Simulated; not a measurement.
## Geometry relaxation, with input and output: CuSi32 (part 1 of 3)

The run: geometry relaxation of CuSi32 (defect cell, 33 atoms in the cell). Method and program: DFT PBE, scalar-relativistic, plane waves, PAW, spin-polarised.

The structure derives from a Materials Project entry. Figures and captions count atoms from 1; the log counts them from 0 in places.

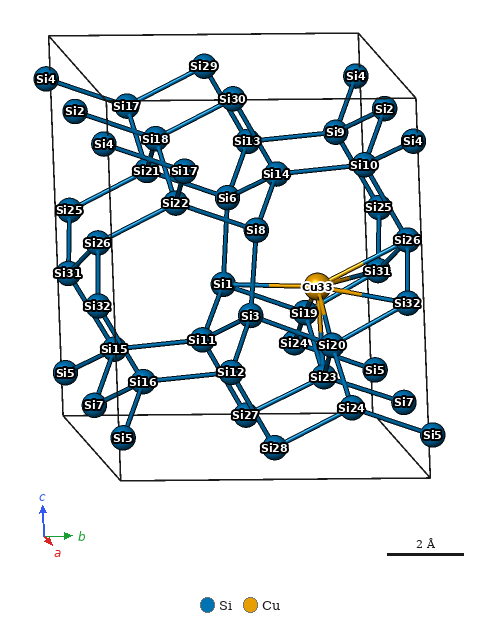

**Figure 1.** The structure as given in the input (ball-and-stick view of the cell of the calculation, seen slightly off an axis; atoms are numbered from 1 in the order of the input). An atom can appear more than once, as a periodic image.

### Input file
```yaml
crystal:
  lattice:
    - [-1.0e-06, -7.691861, 0.0]
    - [6.1674, 1.922965, 6.288814]
    - [-7.661131, 1.922965, 6.288814]
  atoms:
    - { symbol: Si, position: [0.2124765175, 0.4955193242, 0.3785780353] }
    - { symbol: Si, position: [0.468491, 0.992512, 0.881452] }
    - { symbol: Si, position: [0.7167198007, 0.4903409195, 0.3830299227] }
    - { symbol: Si, position: [0.968491, 0.992512, 0.881452] }
    - { symbol: Si, position: [0.031509, 0.007488, 0.118548] }
    - { symbol: Si, position: [0.281509, 0.507488, 0.618548] }
    - { symbol: Si, position: [0.531509, 0.007488, 0.118548] }
    - { symbol: Si, position: [0.781509, 0.507488, 0.618548] }
    - { symbol: Si, position: [0.163349, 0.885698, 0.767698] }
    - { symbol: Si, position: [0.663349, 0.885698, 0.767698] }
    - { symbol: Si, position: [0.413349, 0.385698, 0.267698] }
    - { symbol: Si, position: [0.913349, 0.385698, 0.267698] }
    - { symbol: Si, position: [0.086651, 0.614302, 0.732302] }
    - { symbol: Si, position: [0.586651, 0.614302, 0.732302] }
    - { symbol: Si, position: [0.336651, 0.114302, 0.232302] }
    - { symbol: Si, position: [0.836651, 0.114302, 0.232302] }
    - { symbol: Si, position: [0.014327, 0.241397, 0.815911] }
    - { symbol: Si, position: [0.514327, 0.241397, 0.815911] }
    - { symbol: Si, position: [0.2626796009, 0.7474072158, 0.310978303], spin: 0.5 }
    - { symbol: Si, position: [0.7654894025, 0.7412790779, 0.3111880184], spin: 0.5 }
    - { symbol: Si, position: [0.235673, 0.258603, 0.684089] }
    - { symbol: Si, position: [0.735673, 0.258603, 0.684089] }
    - { symbol: Si, position: [0.4910294806, 0.7597854073, 0.1812004194], spin: 0.5 }
    - { symbol: Si, position: [0.985673, 0.758603, 0.184089] }
    - { symbol: Si, position: [0.146394, 0.019898, 0.565679] }
    - { symbol: Si, position: [0.6493688447, 0.0181455053, 0.5661772846] }
    - { symbol: Si, position: [0.396394, 0.519898, 0.065679] }
    - { symbol: Si, position: [0.896394, 0.519898, 0.065679] }
    - { symbol: Si, position: [0.103606, 0.480102, 0.934321] }
    - { symbol: Si, position: [0.603606, 0.480102, 0.934321] }
    - { symbol: Si, position: [0.3468228594, 0.9729331842, 0.4343218401] }
    - { symbol: Si, position: [0.8517885118, 0.974755254, 0.4352121548] }
    - { symbol: Cu, position: [0.5033503567, 0.7477148887, 0.4206812357], spin: 0.5 }
magnetization:
  spin_polarized: true
basis:
  ecutwfc: 420
  fft_grid_basis: typed
kpoints:
  mp_grid: { grid: [2, 2, 1] }
hamiltonian:
  xc: pbe
  pseudopotentials: { kind: paw }
scf:
  occupations: { method: gaussian, width: 0.05 }
output:
  forces: true
  stress: false
  eigenvalues: false
  bader: false
  write_density: false
  volumetric_format: npy
  populations: true
relax:
  adjacent_minimum: "off"
  max_steps: 30
  f_tol: 0.05
```

Run on 4 threads of Arm Neoverse V1, 24 GiB of memory available, shared host.

Command:
```bash
dft run input.yaml --threads 4 --pin off --max-ram 10240MiB --backend cpu --events-out ev --progress --plain --runs-dir out
```

### What the program printed
```
settings of this run that can trade accuracy for cost: output.eigenvalues: false. Do not mix this run's numbers with those of runs without the same settings; the input reference describes each key
Engine: dft, aarch64-unknown-linux-gnu
Pseudopotentials: kind: paw
Pseudopotential: Si, paw, valence charge 4, recommended cutoff 420 eV (normal), Si.paw
Pseudopotential: Cu, paw, valence charge 19, recommended cutoff 420 eV (normal), Cu.paw
Functional definition: PBE
  parameter kappa = 0.804
  parameter beta = 0.06672455060314922
  exchange = pbe_x(kappa = kappa, mu = beta*pi^2/3)
  correlation = pbe_c(beta = beta)
Crystal: 33 atoms, lattice volume = 668.923 Å³
Basis set: ecut = 420 eV, 13067 PW (Γ), exchange–correlation on 108×128×144 points (8 copies of the dense FFT grid, shifted against one another)
Bands: 108, of which v1, the nominal top of the filled ones, is band 74 counted from 1 (73 counted from 0)
Symmetry: 1 space group operations
Space group: P1 (ITA 1), of the structure as read, at distance tolerance 8.7e-5 Å
Magnetic group: BNS 1.1 (UNI 1), of the structure as read, at distance tolerance 8.7e-5 Å
k-points: 4
Non-local potential: Si, projectors of the file, l = 0: 2, l = 1: 2, l = 2: 2
Non-local potential: Cu, projectors of the file, l = 0: 3, l = 1: 2, l = 2: 3, l = 3: 1
PAW form: soft (Blöchl's): semilocal exchange-correlation on the pseudo side does not see the compensation charge
PAW one-centre angular grid: Si, 110 points (default); XC on 64 Gauss nodes
PAW one-centre angular grid: Cu, 590 points (default); XC on 64 Gauss nodes
Initial density: superposition of atomic densities (chi_scale 0.1, normalization cell)
Starting moments: Σ|m| = 2 μB on 4 of 33 sites
Initial wavefunctions: pseudopotential atomic-orbital guess
Functional: x = pbe(κ = 0.804, μ = 0.2195149727645171), c = pbe(β = 0.06672455060314922)
SCF iter   1: F=—  HF=-26971.864420 eV  |F-HF|=—  |Δ(HF+E_count)|=         —  Δρ=4.64e-2 (↑4.64e-2 ↓3.93e-2)  dr2=4.73e1  dr2_m=2.04e-1  M=0.297 μB ∫|m|=0.648 μB  β_m=0.30  ethr=3.10e-3  ⟨swp⟩=6.9  Hψ=4220  notcnv=0  defer=35
preconditioner: auto → Kerker (q_TF=auto, 2.119 Å⁻¹)  [metal: Δε(μ)=0.035 eV  Ē_g=7.778 eV  σ=0.050 eV  W_gap=0.36  n_scr=108 (ndim 8)  ℏωp=16.9 eV  f_vac=0.000  D(μ)=6.73/eV (n_scr^D=26)]
spin=Collinear: Kerker preconditioning applied to the charge; magnetization (m = ρ↑ − ρ↓) channel mixes plain (no charge-response kernel on spin).
SCF iter   2: F=—  HF=-26969.952617 eV  |F-HF|=—  |Δ(HF+E_count)|=    1.91e0  Δρ=3.13e-2 (↑2.04e-2 ↓3.13e-2)  dr2=1.42e1  dr2_m=3.95e-1  M=0.000 μB ∫|m|=0.314 μB  β_m=0.30  ethr=3.10e-3  ⟨swp⟩=3.0  Hψ=2056  notcnv=0  defer=234
preconditioner: auto → Resta (q_TF=auto, 2.119 Å⁻¹)  ε∞=5.4  [insulator: Δε(μ)=0.330 eV  Ē_g=8.047 eV  σ=0.050 eV  W_gap=1.00  n_scr=108 (ndim 8)  ℏωp=16.9 eV  f_vac=0.000  D(μ)=0.00/eV (n_scr^D=0)  ε∞_Penn≈5.4]
spin=Collinear: Resta preconditioning applied to the charge; magnetization (m = ρ↑ − ρ↓) channel mixes plain (no charge-response kernel on spin).
SCF iter   3: F=—  HF=-26967.290629 eV  |F-HF|=—  |Δ(HF+E_count)|=    2.66e0  Δρ=1.50e-2 (↑1.50e-2 ↓1.41e-2)  dr2=5.76e0  dr2_m=1.87e-1  M=0.000 μB ∫|m|=0.260 μB  β_m=0.30  ethr=3.10e-3  ⟨swp⟩=2.9  Hψ=1601  notcnv=0  defer=230
SCF iter   4: F=—  HF=-26966.312366 eV  |F-HF|=—  |Δ(HF+E_count)|=   9.78e-1  Δρ=1.39e-2 (↑1.39e-2 ↓6.88e-3)  dr2=2.26e0  dr2_m=9.17e-2  M=0.001 μB ∫|m|=0.213 μB  β_m=0.30  ethr=3.10e-3  ⟨swp⟩=3.0  Hψ=1407  notcnv=0  defer=230
SCF iter   5: F=—  HF=-26965.959125 eV  |F-HF|=—  |Δ(HF+E_count)|=   3.53e-1  Δρ=6.40e-3 (↑2.07e-3 ↓6.40e-3)  dr2=3.06e-1  dr2_m=5.81e-2  M=0.000 μB ∫|m|=0.151 μB  β_m=0.30  ethr=1.54e-3  ⟨swp⟩=2.0  Hψ=1266  notcnv=0  defer=230
SCF iter   6: F=—  HF=-26965.976678 eV  |F-HF|=—  |Δ(HF+E_count)|=   1.76e-2  Δρ=2.73e-3 (↑2.00e-3 ↓2.73e-3)  dr2=2.79e-2  dr2_m=3.02e-2  M=0.000 μB ∫|m|=0.120 μB  β_m=0.30  ethr=2.08e-4  ⟨swp⟩=2.5  Hψ=1338  notcnv=0  defer=232
SCF iter   7: F=—  HF=-26966.000241 eV  |F-HF|=—  |Δ(HF+E_count)|=   2.36e-2  Δρ=2.19e-3 (↑1.20e-3 ↓2.19e-3)  dr2=1.35e-2  dr2_m=1.64e-2  M=0.000 μB ∫|m|=0.093 μB  β_m=0.30  ethr=1.90e-5  ⟨swp⟩=2.0  Hψ=1007  notcnv=0  defer=232
SCF iter   8: F=—  HF=-26966.006587 eV  |F-HF|=—  |Δ(HF+E_count)|=   6.35e-3  Δρ=1.47e-3 (↑1.47e-3 ↓9.68e-4)  dr2=2.34e-3  dr2_m=8.87e-3  M=0.000 μB ∫|m|=0.074 μB  β_m=0.30  ethr=9.16e-6  ⟨swp⟩=2.0  Hψ=1031  notcnv=0  defer=232
Mixer restart at iter 8: flushing history
spin-set hold released at iteration 8 (site moments contracting): the magnetisation degrees of freedom join the quasi-Newton model from the next iteration; the mixer history was flushed
SCF iter   9: F=—  HF=-26966.008264 eV  |F-HF|=—  |Δ(HF+E_count)|=   1.68e-3  Δρ=9.80e-4 (↑9.80e-4 ↓8.13e-4)  dr2=6.81e-4  dr2_m=4.84e-3  M=0.000 μB ∫|m|=0.058 μB  β_m=0.65  ethr=1.59e-6  ⟨swp⟩=2.0  Hψ=947  notcnv=0  defer=232
SCF iter  10: F=—  HF=-26966.012603 eV  |F-HF|=—  |Δ(HF+E_count)|=   4.34e-3  Δρ=8.18e-4 (↑8.18e-4 ↓6.38e-4)  dr2=9.77e-3  dr2_m=6.41e-5  M=-0.000 μB ∫|m|=0.015 μB  β_m=0.65  ethr=4.63e-7  ⟨swp⟩=2.8  Hψ=1374  notcnv=0  defer=232
SCF iter  11: F=—  HF=-26966.010798 eV  |F-HF|=—  |Δ(HF+E_count)|=   1.80e-3  Δρ=6.01e-5 (↑4.93e-5 ↓6.01e-5)  dr2=6.06e-5  dr2_m=4.08e-6  M=-0.000 μB ∫|m|=0.008 μB  β_m=0.73  ethr=4.63e-7  ⟨swp⟩=2.2  Hψ=1317  notcnv=0  defer=232
SCF iter  12: F=—  HF=-26966.010849 eV  |F-HF|=—  |Δ(HF+E_count)|=   5.02e-5  Δρ=3.13e-5 (↑2.50e-5 ↓3.13e-5)  dr2=1.99e-5  dr2_m=8.81e-7  M=-0.000 μB ∫|m|=0.004 μB  β_m=0.86  ethr=4.12e-8  ⟨swp⟩=4.0  Hψ=2361  notcnv=0
SCF iter  13: F=-26966.010867 eV  HF=-26966.010869 eV  |F-HF|=1.57e-6  |Δ(HF+E_count)|=   2.05e-5  Δρ=9.31e-6 (↑8.96e-6 ↓9.31e-6)  dr2=2.72e-6  dr2_m=9.81e-9  M=0.000 μB ∫|m|=0.001 μB  ethr=1.35e-8  ⟨swp⟩=3.5  Hψ=2044  notcnv=0
WARN: the starting moments were not kept: the SCF closed with an absolute magnetisation of 5.6e-4 μB, where they sum to 2 μB in size (4 sites). That is at most 0.1 of that sum. Measured as dr2_m measures the in/out step, that magnetisation stands 4.1e-9 eV from none, at or under the dr2_threshold of 6.3e-5 eV: it is no larger than a step whose dr2_m would equal this threshold. The system may hold no moment; this SCF shows only that its start led to no more than that. To try another start: raise the starting moments (crystal.atoms[].spin, magnetization.per_species, magnetization.initial_magnetization, or on a non-collinear deck that types none of these the spinor_matrix: blocks that start its atoms; where the total moment is fixed, keep their sum and leave initial_magnetization as it is; typed ones take the place of any that the run laid by itself, positive ones on a crystal's lanthanoids without a Hubbard term where scf.initial_density.shell_occupations: [] is typed) or, if the notice of its spin-set hold's release reads "site moments contracting" or "site moments show no strong build", lengthen the hold (scf.mixing.spin_hold: { on: { confirm: 4 } }). Each may lead to a state that holds a moment. A second SCF, from the converged charge density, with the starting moments and any scf.initial_density.shell_occupations laid on it anew, would have followed, and was not run: the deck does not ask for one (magnetization.retry_lost_moments is false, the default). To let it run, set magnetization.retry_lost_moments: true and run the deck again, where that key's refused combinations let it; where memory then withholds it, that run's warning says so.
SCF 1 converged in 13 iterations: F = -26966.010867 eV  dr2 = 2.72e-6
  greatest PAW one-centre occupation: 1.000 electrons in one spin orbital (limit 2), on the Cu atom at site 32 (counted from 0), in its partial waves of l = 0
relax step   1: F+E_penalty+E_count = -26966.01086743 eV  Δ(F+E_penalty+E_count) = +0.000e0 eV  max|allowed force component| = 3.645e0 eV/Å  Δτ_max = 0.0000 Å  (13 SCF iters, dr2 threshold 6.25e-5 eV, accepted)
Initial density: handed on by an earlier stage of this run
Starting moments: Σ|m| = 2 μB on 4 of 33 sites; this step starts from the density that it was given
Initial wavefunctions: those handed on with the density
iter 1 solved again at ethr=6.43e-5 eV; its pass at ethr=3.10e-3 eV (dr2=9.45e-2 eV) is discarded
SCF iter   1: F=—  HF=-26966.648323 eV  |F-HF|=—  |Δ(HF+E_count)|=         —  Δρ=4.47e-3 (↑4.47e-3 ↓2.78e-3)  dr2=9.33e-2  dr2_m=5.97e-2  M=0.000 μB ∫|m|=0.026 μB  β_m=0.30  ethr=6.43e-5  ⟨swp⟩=2.0  Hψ=2915  notcnv=0  defer=228
preconditioner: auto → Resta (q_TF=auto, 2.119 Å⁻¹)  ε∞=5.8  [insulator: Δε(μ)=0.336 eV  Ē_g=7.761 eV  σ=0.050 eV  W_gap=1.00  n_scr=108 (ndim 8)  ℏωp=16.9 eV  f_vac=0.001  D(μ)=0.00/eV (n_scr^D=0)  ε∞_Penn≈5.8]
spin=Collinear: Resta preconditioning applied to the charge; magnetization (m = ρ↑ − ρ↓) channel mixes plain (no charge-response kernel on spin).
SCF iter   2: F=—  HF=-26966.649016 eV  |F-HF|=—  |Δ(HF+E_count)|=   6.93e-4  Δρ=3.22e-3 (↑3.22e-3 ↓1.70e-3)  dr2=3.29e-2  dr2_m=2.94e-2  M=0.000 μB ∫|m|=0.021 μB  β_m=0.48  ethr=6.35e-5  ⟨swp⟩=2.0  Hψ=894  notcnv=0  defer=228
SCF iter   3: F=—  HF=-26966.659204 eV  |F-HF|=—  |Δ(HF+E_count)|=   1.02e-2  Δρ=1.70e-3 (↑1.70e-3 ↓1.60e-3)  dr2=3.81e-2  dr2_m=5.17e-3  M=0.000 μB ∫|m|=0.012 μB  β_m=0.45  ethr=2.24e-5  ⟨swp⟩=2.0  Hψ=1263  notcnv=0  defer=228
SCF iter   4: F=—  HF=-26966.654674 eV  |F-HF|=—  |Δ(HF+E_count)|=   4.53e-3  Δρ=1.97e-4 (↑1.97e-4 ↓1.69e-4)  dr2=6.98e-4  dr2_m=3.17e-5  M=0.000 μB ∫|m|=0.005 μB  β_m=0.64  ethr=2.24e-5  ⟨swp⟩=2.0  Hψ=1418  notcnv=0  defer=228
iter 5 did not close the SCF: its close was put off for a magnetic moment that had not settled (scf_convergence_deferred on its scf_iter line)
SCF iter   5: F=-26966.654682 eV  HF=-26966.654728 eV  |F-HF|=4.67e-5  |Δ(HF+E_count)|=   5.44e-5  Δρ=6.80e-5 (↑6.80e-5 ↓6.25e-5)  dr2=9.27e-5  dr2_m=1.04e-6  M=0.000 μB ∫|m|=0.002 μB  β_m=0.80  ethr=6.80e-8  ⟨swp⟩=2.6  Hψ=2793  notcnv=0
SCF iter   6: F=-26966.654729 eV  HF=-26966.654729 eV  |F-HF|=2.24e-8  |Δ(HF+E_count)|=   4.71e-7  Δρ=7.99e-6 (↑7.99e-6 ↓7.70e-6)  dr2=3.79e-6  dr2_m=4.68e-8  M=-0.000 μB ∫|m|=0.001 μB  ethr=6.30e-8  ⟨swp⟩=2.0  Hψ=2200  notcnv=0
the starting moments were not kept: the SCF closed with an absolute magnetisation of 5.2e-4 μB, where they sum to 2 μB in size (4 sites). That is at most 0.1 of that sum. Measured as dr2_m measures the in/out step, that magnetisation stands 5.2e-9 eV from none, at or under the dr2_threshold of 1.0e-4 eV: it is no larger than a step whose dr2_m would equal this threshold.
SCF 2 converged in 6 iterations: F = -26966.654729 eV  dr2 = 3.79e-6
[... from here on the iterations of each SCF are left out, up to the last one ...]
```

The run behind this (33 atoms in its input) took 83 s of wall time on 4 threads of Arm Neoverse V1. The machine was shared, and the program was a development build.
